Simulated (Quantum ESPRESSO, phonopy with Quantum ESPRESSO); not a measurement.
# KF (Carobbiite): linear response and finite displacements, part 2 of 4

Aim: phonons of KF (Carobbiite) by perturbation theory and by displaced supercells.

Quantum ESPRESSO 7.5; DFT PBE, scalar-relativistic, plane waves, GBRV ultrasoft pseudopotentials.

So far. Step 2 (A probe with smearing): A gap of 6.2 eV opens on this mesh, so the crystal is taken as an insulator; the start stands at 1.1 GPa. Step 4 (Self-consistent run for the response): The cell stands at 0.098 GPa, close enough for phonons. The relaxed cell has a = 5.398 Å (conventional setting).

**5. Linear response on the mesh**

Linear response treats each wavevector in the unit cell, with no supercell; the 2×2×2 mesh fixes the range of the force constants to be had.

File ph.in:

```
phonons
 &inputph
    prefix='x',
    outdir='./tmp',
    fildyn='x.dyn',
    tr2_ph=1.0d-18,
    epsil=.true.,
    ldisp=.true.,
    nq1=2,
    nq2=2,
    nq3=2,
 /
```

Launch:

```bash
OMP_NUM_THREADS=1 mpirun -n 2 ph.x -nk 2 -in ph.in > ph.out
```

Numbers of over 12 decimals in the logs are rounded to 6 here.

The log of the run:

```text
[banners, grids, parts of the stress and lines that vanish by symmetry left out]
[banner, memory and clock lines left out]
Program PHONON v.7.5

     ./tmp/x.save/

     IMPORTANT: XC functional enforced from input :
     Exchange-correlation= PBE
                           (   1   4   3   4   0   0   0)
     Any further DFT definition will be discarded
     Please, verify this is what you really want

     G-vector sticks info

     Reading collected, re-writing distributed wavefunctions in ./tmp/

     Dynamical matrices for ( 2, 2, 2)  uniform grid of q-points
     (   3 q-points):
       N         xq(1)         xq(2)         xq(3)
       1   0.000000000   0.000000000   0.000000000
       2   0.500000000  -0.500000000   0.500000000
       3   0.000000000  -1.000000000   0.000000000

     Number and degeneracy of irreps per q-point
       N         xq(1)         xq(2)         xq(3)   N irreps
       1   0.000000000   0.000000000   0.000000000       2
        3   3
       2   0.500000000  -0.500000000   0.500000000       4
        1   2   1   2
       3   0.000000000  -1.000000000   0.000000000       4
        1   1   2   2

     Calculation of q =    0.0000000   0.0000000   0.0000000

     phonons

     bravais-lattice index     =            2
     lattice parameter (alat)  =      10.2011  a.u.
     unit-cell volume          =     265.3854 (a.u.)^3
     number of atoms/cell      =            2
     number of atomic types    =            2
     kinetic-energy cut-off    =      45.0000  Ry
     charge density cut-off    =     270.0000  Ry
     convergence threshold     =      1.0E-18
     beta                      =       0.7000
     number of iterations used =            4
     Exchange-correlation= PBE
                           (   1   4   3   4   0   0   0)

     celldm(1)=   10.20107  celldm(2)=    0.00000  celldm(3)=    0.00000
     celldm(4)=    0.00000  celldm(5)=    0.00000  celldm(6)=    0.00000

     crystal axes: (cart. coord. in units of alat)
               a(1) = ( -0.5000  0.0000  0.5000 )
               a(2) = (  0.0000  0.5000  0.5000 )
               a(3) = ( -0.5000  0.5000  0.0000 )

     reciprocal axes: (cart. coord. in units 2 pi/alat)
               b(1) = ( -1.0000 -1.0000  1.0000 )
               b(2) = (  1.0000  1.0000  1.0000 )
               b(3) = ( -1.0000  1.0000 -1.0000 )

     Atoms inside the unit cell:

     Cartesian axes

     site n.  atom      mass           positions (alat units)
        1  K      39.0983   tau(    1) = (    0.00000    0.00000    0.00000  )
        2  F      18.9984   tau(    2) = (   -0.50000    0.50000    0.50000  )

     Computing dynamical matrix for
                    q = (   0.0000000   0.0000000   0.0000000 )

     49 Sym.Ops. (with q -> -q+G )

     G cutoff =  711.6975  (  19795 G-vectors)     FFT grid: ( 40, 40, 40)
     G cutoff =  474.4650  (  10849 G-vectors)  smooth grid: ( 32, 32, 32)
     number of k points=    16

     PseudoPot. # 1 for K  read from file:
     ./pseudo/K.upf
     Pseudo is Ultrasoft + core correction, Zval =  9.0

     PseudoPot. # 2 for F  read from file:
     ./pseudo/F.upf
     Pseudo is Ultrasoft, Zval =  7.0

     Mode symmetry, O_h (m-3m)  point group:

     Electric field:
     Dielectric constant
     Born effective charges in two ways

     Atomic displacements:
     There are    2 irreducible representations

     Representation     1      3 modes -  To be done

     Representation     2      3 modes -  To be done

     Alpha used in Ewald sum =   2.7000

     Electric Fields Calculation

      thresh= 1.000E-02 alpha_mix =  0.700 |ddv_scf|^2 =  2.290E-08

      [... iterations left out ...]
      thresh= 2.040E-10 alpha_mix =  0.700 |ddv_scf|^2 =  6.059E-20

     End of electric fields calculation

          Dielectric constant in cartesian axis

          (       1.959785452      -0.000000000      -0.000000000 )
          (      -0.000000000       1.959785452       0.000000000 )
          (      -0.000000000       0.000000000       1.959785452 )

          Effective charges (d Force / dE) in cartesian axis without acoustic sum rule applied (asr)

           atom    1  K     Mean Z*:        1.12760
      Ex  (        1.12760       -0.00000       -0.00000 )
      Ey  (       -0.00000        1.12760        0.00000 )
      Ez  (       -0.00000        0.00000        1.12760 )
           atom    2  F     Mean Z*:       -1.13195
      Ex  (       -1.13195        0.00000       -0.00000 )
      Ey  (        0.00000       -1.13195        0.00000 )
      Ez  (        0.00000       -0.00000       -1.13195 )

          Effective charges Sum: Mean:       -0.00435
             -0.00435       -0.00000       -0.00000
             -0.00000       -0.00435        0.00000
             -0.00000        0.00000       -0.00435

          Effective charges (d Force / dE) in cartesian axis with asr applied:
           atom    1  K     Mean Z*:        1.12978
      E*x (        1.12978       -0.00000       -0.00000 )
      E*y (       -0.00000        1.12978        0.00000 )
      E*z (       -0.00000        0.00000        1.12978 )
           atom    2  F     Mean Z*:       -1.12978
      E*x (       -1.12978        0.00000        0.00000 )
      E*y (        0.00000       -1.12978       -0.00000 )
      E*z (        0.00000       -0.00000       -1.12978 )

     Representation #   1 modes #   1   2   3

     Self-consistent Calculation

      thresh= 1.000E-02 alpha_mix =  0.700 |ddv_scf|^2 =  8.635E-07

      [... iterations left out ...]
      thresh= 3.360E-10 alpha_mix =  0.700 |ddv_scf|^2 =  3.569E-20

     End of self-consistent calculation

     Convergence has been achieved

     Representation #   2 modes #   4   5   6

     Self-consistent Calculation

      thresh= 1.000E-02 alpha_mix =  0.700 |ddv_scf|^2 =  8.459E-07

      [... iterations left out ...]
      thresh= 1.457E-10 alpha_mix =  0.700 |ddv_scf|^2 =  1.321E-19

     End of self-consistent calculation

     Convergence has been achieved

     Number of q in the star =    1
     List of q in the star:
          1   0.000000000   0.000000000   0.000000000

          Dielectric constant in cartesian axis

          (       1.959785452      -0.000000000      -0.000000000 )
          (      -0.000000000       1.959785452       0.000000000 )
          (      -0.000000000       0.000000000       1.959785452 )

          Effective charges (d Force / dE) in cartesian axis without acoustic sum rule applied (asr)

           atom    1  K     Mean Z*:        1.12760
      Ex  (        1.12760       -0.00000       -0.00000 )
      Ey  (       -0.00000        1.12760        0.00000 )
      Ez  (       -0.00000        0.00000        1.12760 )
           atom    2  F     Mean Z*:       -1.13195
      Ex  (       -1.13195        0.00000       -0.00000 )
      Ey  (        0.00000       -1.13195        0.00000 )
      Ez  (        0.00000       -0.00000       -1.13195 )

          Effective charges Sum: Mean:       -0.00435
             -0.00435       -0.00000       -0.00000
             -0.00000       -0.00435        0.00000
             -0.00000        0.00000       -0.00435

          Effective charges (d Force / dE) in cartesian axis with asr applied:
           atom    1  K     Mean Z*:        1.12978
      E*x (        1.12978       -0.00000       -0.00000 )
      E*y (       -0.00000        1.12978        0.00000 )
      E*z (       -0.00000        0.00000        1.12978 )
           atom    2  F     Mean Z*:       -1.12978
      E*x (       -1.12978        0.00000        0.00000 )
      E*y (        0.00000       -1.12978       -0.00000 )
      E*z (        0.00000       -0.00000       -1.12978 )

          Effective charges (d P / du) in cartesian axis

           atom      1K
      Px  (        1.12759       -0.00000        0.00000 )
      Py  (        0.00000        1.12759        0.00000 )
      Pz  (       -0.00000        0.00000        1.12759 )
           atom      2F
      Px  (       -1.13195       -0.00000       -0.00000 )
      Py  (       -0.00000       -1.13195        0.00000 )
      Pz  (       -0.00000        0.00000       -1.13195 )

     Diagonalizing the dynamical matrix

     q = (    0.000000000   0.000000000   0.000000000 )

 **************************************************************************
     freq (    1) =      -0.090390 [THz] =      -3.015086 [cm-1]
     freq (    2) =      -0.090390 [THz] =      -3.015086 [cm-1]
     freq (    3) =      -0.090390 [THz] =      -3.015086 [cm-1]
     freq (    4) =       5.108629 [THz] =     170.405512 [cm-1]
     freq (    5) =       5.108629 [THz] =     170.405512 [cm-1]
     freq (    6) =       5.108629 [THz] =     170.405512 [cm-1]
 **************************************************************************

     Mode symmetry, O_h (m-3m)  point group:

     freq (   1-   3) =         -3.0  [cm-1]   --> T_1u G_15  G_4- I
     freq (   4-   6) =        170.4  [cm-1]   --> T_1u G_15  G_4- I

     Calculation of q =    0.5000000  -0.5000000   0.5000000
     [... set-up and bands at k+q left out ...]

     Mode symmetry, D_3d (-3m)  point group:

     Atomic displacements:
     There are    4 irreducible representations

     Representation     1      1 modes -  To be done

     Representation     2      2 modes -  To be done

     Representation     3      1 modes -  To be done

     Representation     4      2 modes -  To be done

     Message from routine init_vloc:
     Interpolation table for Vloc re-allocated

     Alpha used in Ewald sum =   2.7000

     Representation #   1 mode #   1

     Self-consistent Calculation

      thresh= 1.000E-02 alpha_mix =  0.700 |ddv_scf|^2 =  3.971E-05

      [... iterations left out ...]
      thresh= 3.090E-10 alpha_mix =  0.700 |ddv_scf|^2 =  3.743E-19

     End of self-consistent calculation

     Convergence has been achieved

     Representation #   2 modes #   2   3

     Self-consistent Calculation

[...]
[... iterations left out ...]
[...]
End of self-consistent calculation

     Convergence has been achieved

     Representation #   3 mode #   4

     Self-consistent Calculation

[...]
[... iterations left out ...]
[...]
End of self-consistent calculation

     Convergence has been achieved

     Representation #   4 modes #   5   6

     Self-consistent Calculation

[...]
[... iterations left out ...]
[...]
End of self-consistent calculation

     Convergence has been achieved

     Number of q in the star =    4
     List of q in the star:
          1   0.500000000  -0.500000000   0.500000000
          2   0.500000000   0.500000000  -0.500000000
          3  -0.500000000  -0.500000000  -0.500000000
          4   0.500000000  -0.500000000  -0.500000000

     Diagonalizing the dynamical matrix

     q = (    0.500000000  -0.500000000   0.500000000 )

 **************************************************************************
     freq (    1) =       3.194043 [THz] =     106.541792 [cm-1]
     freq (    2) =       3.194043 [THz] =     106.541792 [cm-1]
     freq (    3) =       4.772838 [THz] =     159.204728 [cm-1]
     freq (    4) =       4.772838 [THz] =     159.204728 [cm-1]
     freq (    5) =       5.684502 [THz] =     189.614584 [cm-1]
     freq (    6) =       7.483961 [THz] =     249.638057 [cm-1]
 **************************************************************************

     Mode symmetry, D_3d (-3m)  point group:

     freq (   1-   2) =        106.5  [cm-1]   --> E_u  L_3'
     freq (   3-   4) =        159.2  [cm-1]   --> E_g  L_3
     freq (   5-   5) =        189.6  [cm-1]   --> A_2u L_2'
     freq (   6-   6) =        249.6  [cm-1]   --> A_1g L_1

     Calculation of q =    0.0000000  -1.0000000   0.0000000
     [... set-up and bands at k+q left out ...]

     Mode symmetry, D_4h(4/mmm) point group:

     Atomic displacements:
     There are    4 irreducible representations

     Representation     1      1 modes -  To be done

     Representation     2      1 modes -  To be done

     Representation     3      2 modes -  To be done

     Representation     4      2 modes -  To be done

     Alpha used in Ewald sum =   2.7000

     Representation #   1 mode #   1

     Self-consistent Calculation

[...]
[... iterations left out ...]
[...]
End of self-consistent calculation

     Convergence has been achieved

     Representation #   2 mode #   2

     Self-consistent Calculation

[...]
[... iterations left out ...]
[...]
End of self-consistent calculation

     Convergence has been achieved

     Representation #   3 modes #   3   4

     Self-consistent Calculation

      thresh= 1.000E-02 alpha_mix =  0.700 |ddv_scf|^2 =  2.722E-06

      [... iterations left out ...]
      thresh= 7.550E-10 alpha_mix =  0.700 |ddv_scf|^2 =  1.492E-19

     End of self-consistent calculation

     Convergence has been achieved

     Representation #   4 modes #   5   6

     Self-consistent Calculation

      thresh= 1.000E-02 alpha_mix =  0.700 |ddv_scf|^2 =  2.994E-06

      [... iterations left out ...]
      thresh= 1.086E-10 alpha_mix =  0.700 |ddv_scf|^2 =  2.001E-21

     End of self-consistent calculation

     Convergence has been achieved

     Number of q in the star =    3
     List of q in the star:
          1   0.000000000  -1.000000000   0.000000000
          2  -1.000000000   0.000000000   0.000000000
          3   0.000000000   0.000000000   1.000000000

     Diagonalizing the dynamical matrix

     q = (    0.000000000  -1.000000000   0.000000000 )

 **************************************************************************
     freq (    1) =       2.709249 [THz] =      90.370814 [cm-1]
     freq (    2) =       2.709249 [THz] =      90.370814 [cm-1]
     freq (    3) =       4.949316 [THz] =     165.091398 [cm-1]
     freq (    4) =       5.350316 [THz] =     178.467342 [cm-1]
     freq (    5) =       5.350316 [THz] =     178.467342 [cm-1]
     freq (    6) =       5.892087 [THz] =     196.538869 [cm-1]
 **************************************************************************

     Mode symmetry, D_4h(4/mmm) point group:

     freq (   1-   2) =         90.4  [cm-1]   --> E_u  X_5' M_5'
     freq (   3-   3) =        165.1  [cm-1]   --> A_2u X_4' M_4'
     freq (   4-   5) =        178.5  [cm-1]   --> E_u  X_5' M_5'
     freq (   6-   6) =        196.5  [cm-1]   --> A_2u X_4' M_4'
```

It took 1.8 min on 2 MPI ranks of Arm Neoverse V2, shared host.

Numbers from this step:

| Property | Result |
| --- | --- |
| miss of the charge sum rule | 0.004350 e |
| largest acoustic frequency at the zone centre before the sum rule | -3.02 cm⁻¹ |
| highest optical zone-centre mode (no LO-TO term) | 170.4 cm⁻¹ |
| lowest optical zone-centre mode | 170.4 cm⁻¹ |
| mean high-frequency dielectric constant | 1.960 |
| largest Born charge in size (third of the trace) | 1.132 e |
| lowest mode on the q mesh (acoustic ones at the zone centre apart) | 90.37 cm⁻¹ |

Frequencies (cm⁻¹) at each irreducible wavevector; negative means imaginary. Frequencies by wavevector:

```tsv
q (fractions)	star	mode 1	mode 2	mode 3	mode 4	mode 5	mode 6
0 0 0	1	-3.02	-3.02	-3.02	170.4	170.4	170.4
0 0 -0.5	4	106.5	106.5	159.2	159.2	189.6	249.6
0 -0.5 -0.5	3	90.37	90.37	165.1	178.5	178.5	196.5
```

Born charge (rows field, columns displacement), before the sum rule (e), principal values of the symmetric part by kind of site:

```tsv
atom	atoms with these values	low	middle	high	mean
K1	1	1.13	1.13	1.13	1.13
F2	1	-1.13	-1.13	-1.13	-1.13
```

In full for K1:

```
1.13 0.00 0.00
0.00 1.13 0.00
0.00 0.00 1.13
```

High-frequency dielectric tensor:

```
1.96 0.00 0.00
0.00 1.96 0.00
0.00 0.00 1.96
```

The acoustic modes at Γ come out as far as 3.0 cm⁻¹ from zero, where they should vanish, a small numerical error; the Born charges miss their sum rule by 0.0044 e, which is good.

**6. Fourier transform to real space**

The dynamical matrices of the mesh are Fourier-transformed to force constants in real space, after the long-range dipole part is taken out.

File q2r.in:

```
 &input
    fildyn='x.dyn',
    zasr='crystal',
    flfrc='x.fc',
 /
```

Launch:

```bash
q2r.x < q2r.in > q2r.out
```

The log of the run:

```text
[banners, grids, parts of the stress and lines that vanish by symmetry left out]
[banner, memory and clock lines left out]
Program Q2R v.7.5

  reading grid info from file x.dyn0

  reading force constants from file x.dyn1
 macroscopic fields = T
   1.95979  -0.00000  -0.00000
  -0.00000   1.95979   0.00000
[...]
na=            1
[...]
na=            2
[...]
0.00000  -1.13195   0.00000
   0.00000  -0.00000  -1.13195
  Norm of the difference between old and new effective charges:    0.00532481
  alpha Ewald:    2.635917
  nqs=            1
 q=   0.00000000  0.00000000  0.00000000
  reading force constants from file x.dyn2
  alpha Ewald:    2.635917
  nqs=            4
 q=   0.50000000 -0.50000000  0.50000000
[...]
reading force constants from file x.dyn3
  alpha Ewald:    2.635917
  nqs=            3
[...]
q=  -1.00000000  0.00000000  0.00000000
 q=   0.00000000  0.00000000  1.00000000

      q-space grid ok, #points =    8

      fft-check success (sum of imaginary terms < 10^-12)
```

Elapsed: 0.48 s, on 1 thread.

**7. Interpolated phonon bands**

From the force constants any wavevector is cheap; points of the mesh come back as solved, but for the sum rule and, in polar crystals, the LO-TO term at Γ; the rest is interpolation.

File matdyn.in:

```
 &input
    asr='crystal',
    flfrc='x.fc',
    flfrq='x.freq',
    flvec='x.modes',
    q_in_band_form=.true.,
    q_in_cryst_coord=.true.,
 /
8
  0.0000000   0.0000000   0.0000000  12  ! GAMMA
  0.0000000   0.5000000   0.5000000  12  ! X
  0.0000000   0.6250000   0.3750000   1  ! U
 -0.3750000   0.3750000  -0.0000000  12  ! K
  0.0000000   0.0000000   0.0000000  12  ! GAMMA
  0.0000000   0.5000000   0.0000000  12  ! L
 -0.2500000   0.5000000   0.2500000  12  ! W
  0.0000000   0.5000000   0.5000000   1  ! X
```

Launch:

```bash
matdyn.x -in matdyn.in > matdyn.out
```

The log of the run:

```text
[banner, memory and clock lines left out]
Program MATDYN v.7.5

 mass for atomic type   1 not given; uses mass from file x.fc
 mass for atomic type   2 not given; uses mass from file x.fc
 Norm of the difference between old and new effective charges:    9.228e-17

 Norm of the difference between old and new force-constants:   1.25966e-05
```

It took 0.53 s on 1 thread.

Numbers from this step:

| Property | Result |
| --- | --- |
| lowest frequency on the path | 0 cm⁻¹ |

Matdyn.x, sum rule crystal. The phonon branches at the labelled points (cm⁻¹):

```tsv
point	branch 1	branch 2	branch 3	branch 4	branch 5	branch 6
Γ	0	0	0	170	170	305
X	90	90	165	178	178	196
U	97	139	149	169	191	194
jump to K	97	139	149	169	191	194
Γ	0	0	0	170	170	305
L	106	106	159	159	190	250
W	128	134	134	171	190	190
X	90	90	165	178	178	196
```

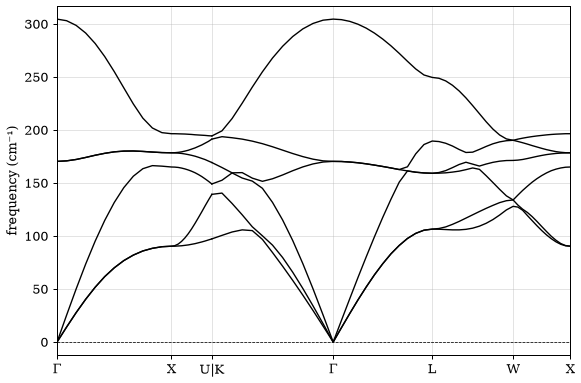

Phonon branches along the path.

All branches are real along the path.

(Part 2 of 4 ends here.)

[Host names and launcher messages were left out of these logs when they were recorded.]

[Logs are printed without paths, hosts, clocks, repeated set-up lines and the standing remarks that a program may print on its own settings, such as how far it seeks lower states.]

[Hosts, paths, dates, database ids (printed as entryN), source tags and the programs' standing remarks are cut or masked in the printed files.]
